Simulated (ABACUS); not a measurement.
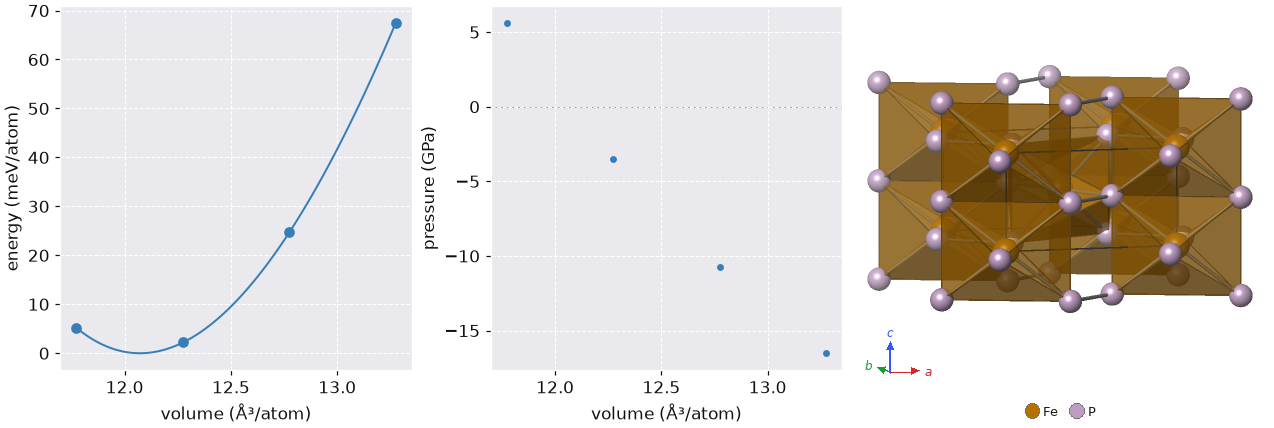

Method: DFT in plane waves or numerical atomic orbitals with pseudopotentials, collinear spins; energies at scaled volumes of the given cell, shape and fractions fixed, counted from the fit's minimum, third-order Birch-Murnaghan fit (ABACUS 3.10.1). Level: LDA, collinear spin.

k mesh 5×4×8; occupations Fermi–Dirac; smearing width 0.05 eV; potentials PseudoDojo NC SR 0.4.1 LDA standard; wave cutoff 1225 eV; density cutoff 4898 eV; program settings basis pw.

Cell as given: a = 4.918 Å, b = 5.627 Å, c = 2.715 Å, α = 90.00°, β = 90.00°, γ = 90.00°; 6 atoms.

Energy and pressure against volume for FeP₂, space group Pnnm (No. 58). The conventional cell is drawn beside the plot.

A third-order Birch–Murnaghan fit gives V0 = 12.07 Å³/atom, B0 = 215 GPa and B′ = 4.5. The energy is 5.20 meV/atom at volume 11.77 Å³/atom and 67.50 meV/atom at 13.28 Å³/atom; the lowest computed point is at volume 12.27 Å³/atom (2.19 meV/atom), and no other minimum shows among the points. The pressure falls from 5.63 GPa at volume 11.77 Å³/atom to −16.52 GPa at 13.28 Å³/atom, and changes sign near 12.08 Å³/atom.

Limits of the calculation: shape and atomic fractions are frozen while scaling, which makes layered, chain and framework solids too stiff.

Run times: 4 of the runs behind this (LDA equation of state; inputs of 6 atoms) took 6 to 7.4 min of wall time each, on 4 MPI ranks of Intel Xeon at 2.5 GHz (Skylake/Cascade Lake). The hosts were shared, so the times are rough.
